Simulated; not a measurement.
# BaC₂: how far functionals differ on the gap

BaC₂, trigonal, space group R3̄m (No. 166); a = 5.083 Å and c = 7.362 Å. Every run used the same cell, in the unnamed code. It was relaxed with PBEsol.

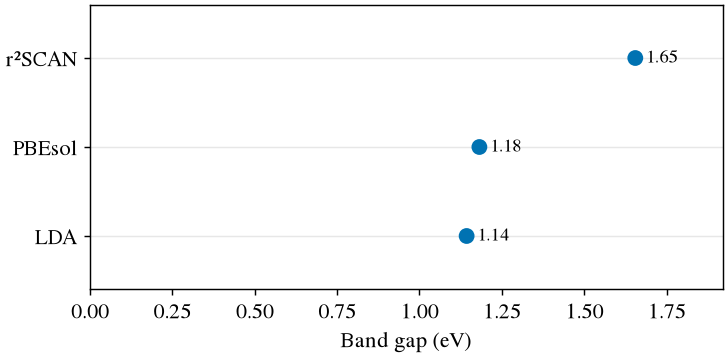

LDA gives the smallest gap, 1.14 eV, and r²SCAN the largest, 1.65 eV. All place the valence top at T and the conduction bottom at Γ. The structure is taken as given: this run doesn't tell whether it is the form that the compound takes at room conditions.

Values given without a source come from calculations.

Measured cost of this study's runs, whether or not they are used above (PBEsol, BaC2, 3 atoms), all on 2 threads of Arm Neoverse V2, shared host:

| program | run | k-mesh | cutoff | dense mesh | runs | wall time |
| --- | --- | --- | --- | --- | --- | --- |
| unnamed code | SCF | 6×6×6 | 420 eV | – | 1 | 1.4 s |
| unnamed code | cell relaxation | 9×9×9 | 420 eV | – | 2 | 7.7 to 20 s each |
| unnamed code | SCF, dense-mesh levels and bands, from a saved state | 9×9×9 | 420 eV | 18×18×18 | 1 | 11 s |
| unnamed code | SCF and states at listed k-points, from a saved state | 9×9×9 | 420 eV | – | 1 | 4.1 s |
| BoltzTraP2 | BoltzTraP2 interpolation and integration | – | – | 18×18×18 | 1 | 5 s |
| unnamed code | relaxation of atoms and states at listed k-points | 6×6×6 | 420 eV | – | 6 | 3.6 to 7.4 s each |
| unnamed code | relaxation of atoms | 6×6×6 | 420 eV | – | 1 | 5.8 s |
| unnamed code | DFPT phonons | 9×9×9 | 420 eV | – | 1 | 66 s |
